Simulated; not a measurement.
# CH2B (doublet): from Hartree-Fock to the top rungs at scale of all distances = 1.481, cc-pVDZ, part 2 of 2

Gaussian basis; cc-pVDZ, core rule «outside noble gas», up to 2 orbitals frozen.

**11. CASSCF and MRCISD+Q, 9 electrons in 10 orbitals**

Contents of in.yaml:

```yaml
crystal:
  periodic: [false, false, false]
  atoms:
    - {symbol: B, position_ang: [0.000000, 0.000000, 1.224048]}
    - {symbol: C, position_ang: [0.000000, 0.000000, -0.822464]}
    - {symbol: H, position_ang: [0.000000, -1.370159, -1.664191]}
    - {symbol: H, position_ang: [0.000000, 1.370159, -1.664191]}
basis:
  gaussian: {orbitals: cc-pVDZ}
magnetization: {spin_polarized: false, initial_magnetization: 1}
correlation: {method: fic_mrcisd_q, electrons: outside_noble_gas, active_space: {window: {electrons: 9, orbitals: 10}, shells: [{species: B, l: s, shell: 2}, {species: B, l: p, shell: 2}, {species: C, l: s, shell: 2}, {species: C, l: p, shell: 2}, {species: H, l: s, shell: 1}]}}
```

Started as:

```bash
$ dft run in.yaml --threads 1 --pin off --events-out ev --progress --plain --max-ram 2393MiB
```

The log of the run (excerpt; [...] marks lines left out):

```text
Functional definition: HF
  name "HF"
  cite "Fock, Z. Phys. 61, 126 (1930) doi:10.1007/BF01340294"
  parent pbe
[...]
704 factors; integrals over basis functions are off by at most 1.8e-7 eV
[...]
mean field -1723.76325003 eV, -63.3471310300 hartree, gradient 1.9e-6 eV, S^2 0.750000; 7 other end points of the search recorded, 0 dependent functions left out
reference -1723.76325003 eV, -63.3471310300 hartree; 7, 6 occupied and 31, 32 virtual orbitals, 704 factors
state -1727.90789406 eV, -63.4994438887 hartree
contracted CI cycle   1: correlation 0.00000000 eV, 0.0000000000 hartree, residual 1.28e1 eV
contracted CI cycle   2: correlation -2.60354778 eV, -0.0956786162 hartree, residual 2.55e0 eV
contracted CI cycle   3: correlation -2.70147736 eV, -0.0992774619 hartree, residual 4.86e-1 eV
contracted CI cycle   4: correlation -2.70516850 eV, -0.0994131088 hartree, residual 1.07e-1 eV
contracted CI cycle   5: correlation -2.70534125 eV, -0.0994194573 hartree, residual 2.50e-2 eV
contracted CI cycle   6: correlation -2.70535036 eV, -0.0994197918 hartree, residual 5.40e-3 eV
contracted CI cycle   7: correlation -2.70535078 eV, -0.0994198075 hartree, residual 1.16e-3 eV
state -1727.90789406 eV, -63.4994438887 hartree; corrected -1730.75179148 eV, -63.6039551912 hartree
Total energy: -1730.75179148 eV, -63.6039551912 hartree
Checks for a lower state left out: starts, orbital_swaps
```

It took 11 s on 1 thread of Arm Neoverse V1, shared host; peak memory 0.54 GiB.

From the report: 13,132 determinants; active occupations 1.96, 1.91, 1.90, 1.86, 0.99, 0.11, 0.09, 0.07, 0.06, 0.05.

**12. CASSCF and NEVPT2, 9 electrons in 10 orbitals**

Contents of in.yaml:

```yaml
crystal:
  periodic: [false, false, false]
  atoms:
    - {symbol: B, position_ang: [0.000000, 0.000000, 1.224048]}
    - {symbol: C, position_ang: [0.000000, 0.000000, -0.822464]}
    - {symbol: H, position_ang: [0.000000, -1.370159, -1.664191]}
    - {symbol: H, position_ang: [0.000000, 1.370159, -1.664191]}
basis:
  gaussian: {orbitals: cc-pVDZ}
magnetization: {spin_polarized: false, initial_magnetization: 1}
correlation: {method: sc_nevpt2, electrons: outside_noble_gas, active_space: {window: {electrons: 9, orbitals: 10}, shells: [{species: B, l: s, shell: 2}, {species: B, l: p, shell: 2}, {species: C, l: s, shell: 2}, {species: C, l: p, shell: 2}, {species: H, l: s, shell: 1}]}}
```

Launched as before.

The log of the run:

```text
Functional definition: HF
  name "HF"
  cite "Fock, Z. Phys. 61, 126 (1930) doi:10.1007/BF01340294"
  parent pbe
  exchange = exact_x
  correlation = 0
704 factors; integrals over basis functions are off by at most 1.8e-7 eV
mean field evaluation 1: about -1722.6917 eV, gradient 1.1e1 eV
mean field evaluation 2: about -1722.6923 eV, gradient 1.1e1 eV
mean field evaluation 4: about -1723.6334 eV, gradient 3.7e0 eV
mean field evaluation 8: about -1723.7631 eV, gradient 9.9e-2 eV
mean field evaluation 16: about -1721.0297 eV, gradient 4.5e-2 eV
mean field evaluation 32: about -1722.0089 eV, gradient 2.5e0 eV
mean field -1723.76325003 eV, -63.3471310300 hartree, gradient 1.9e-6 eV, S^2 0.750000; 7 other end points of the search recorded, 0 dependent functions left out
reference -1723.76325003 eV, -63.3471310300 hartree; 7, 6 occupied and 31, 32 virtual orbitals, 704 factors
state -1727.90789406 eV, -63.4994438887 hartree
state -1727.90789406 eV, -63.4994438887 hartree; corrected -1730.11742244 eV, -63.5806425589 hartree
Total energy: -1730.11742244 eV, -63.5806425589 hartree
Checks for a lower state left out: starts, orbital_swaps
```

Run time: 7.5 s. Hardware: 1 thread of Arm Neoverse V1, shared host.

From the report: 13,132 determinants; active occupations 1.96, 1.91, 1.90, 1.86, 0.99, 0.11, 0.09, 0.07, 0.06, 0.05.

**13. How many determinants matter**

Natural occupations of the CASSCF valence state about the gap (report; correlated orbitals 1 to 10): 1.956, 1.911, 1.899, 1.862, 0.989, 0.111, 0.085, 0.068, 0.065, 0.054. The count of effectively unpaired electrons, Σ n²(2 − n)², is 1.25; a single determinant of this spin has 1.

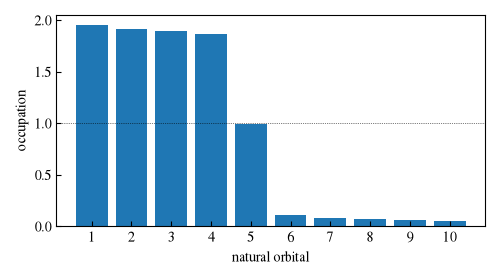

Natural occupations of the CASSCF valence state.

**14. Misses and costs**

No level here is safe as a reference; RCCSDT(Q) serves as a yardstick only. Rows without a time come out of other runs: HF, MP2 and CCSD of CCSD(T), CCSDT of CCSDT(Q), CASSCF and MRCISD of the multireference runs.

Differences are taken before rounding.

| method | energy from the lowest RHF (kJ/mol) | from RCCSDT(Q) (kJ/mol) | time |
| --- | --- | --- | --- |
| RHF | 0.0 | +677.2 |  |
| UHF | -33.1 | +644.1 |  |
| RMP2 | -511.0 | +166.2 |  |
| UMP2 | -471.9 | +205.3 |  |
| CISD | -574.5 | +102.7 | 1.3 s |
| RCCSD | -640.9 | +36.3 |  |
| UCCSD | -639.6 | +37.6 |  |
| RCCSD(T) | -669.1 | +8.1 | 2.8 s |
| UCCSD(T) | -667.0 | +10.2 | 6.5 s |
| BCCD(T) | -669.1 | +8.1 | 3 s |
| RCCSDT | -675.0 | +2.2 |  |
| UCCSDT | -674.7 | +2.5 |  |
| RCCSDT(Q) | -677.2 | 0 | 15 s |
| UCCSDT(Q) | -677.3 | -0.1 | 23 s |
| CASSCF pair | -91.9 | +585.3 |  |
| NEVPT2 pair | -524.3 | +152.8 | 0.84 s |
| MRCISD pair | -597.1 | +80.1 |  |
| MRCISD+Q pair | -669.9 | +7.3 | 1.3 s |
| CASSCF valence | -399.9 | +277.3 |  |
| NEVPT2 valence | -613.1 | +64.1 | 7.5 s |
| MRCISD valence | -660.9 | +16.3 |  |
| MRCISD+Q valence | -674.3 | +2.9 | 11 s |

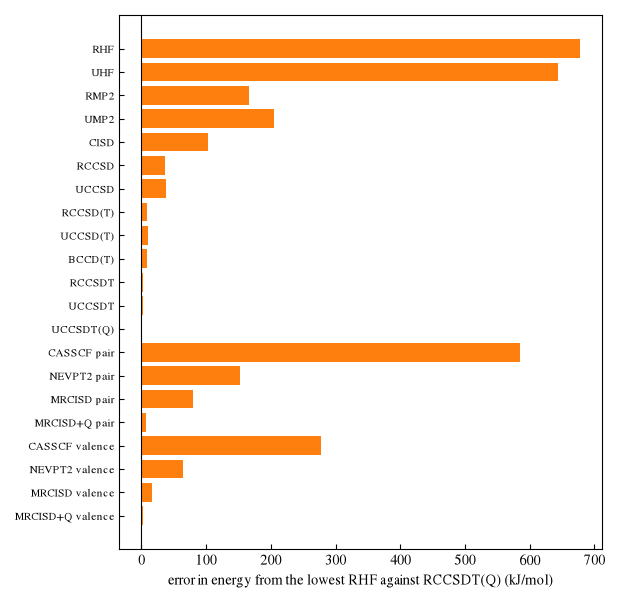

Error of each method against RCCSDT(Q).

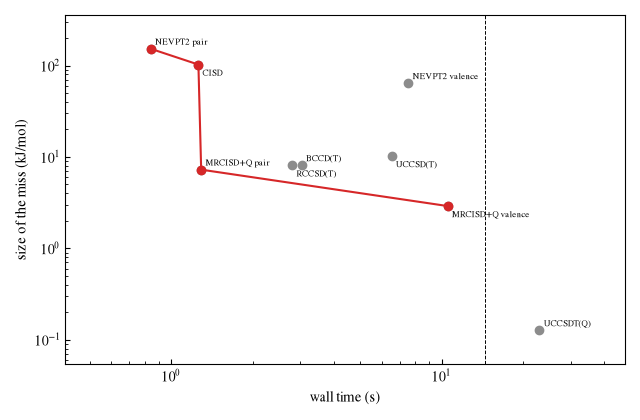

Accuracy for the time spent; red marks the levels that beat every quicker one drawn (of those quicker than the yardstick), and the dashed line is the time of RCCSDT(Q). Times are from a shared host.

**15. Summary of results**

The summary covers parts 1 to 2.

| quantity | value |
| --- | --- |
| RCCSDT(Q) below the RHF energy | -7.0186 eV |
| RMP2 from RCCSDT(Q) | +166.2 kJ/mol |
| UMP2 from RCCSDT(Q) | +205.3 kJ/mol |
| RCCSD from RCCSDT(Q) | +36.3 kJ/mol |
| RCCSD(T) from RCCSDT(Q) | +8.1 kJ/mol |
| UCCSD(T) from RCCSDT(Q) | +10.2 kJ/mol |
| UCCSDT(Q) from RCCSDT(Q) | -0.1 kJ/mol |
| NEVPT2 pair from RCCSDT(Q) | +152.8 kJ/mol |
| MRCISD+Q pair from RCCSDT(Q) | +7.3 kJ/mol |
| NEVPT2 valence from RCCSDT(Q) | +64.1 kJ/mol |
| T1 diagnostic | 0.034 |
| effectively unpaired electrons | 1.25 |

**Reading.** RCCSD(T) lands +8.1 kJ/mol from the yardstick (1.2 % of the correlation energy). CCSD(T) misses by +8.1 kJ/mol on the restricted determinant and by +10.2 kJ/mol on the unrestricted one; the two need not hold the same state or core. The occupations show some static correlation. Warnings: spin contamination.
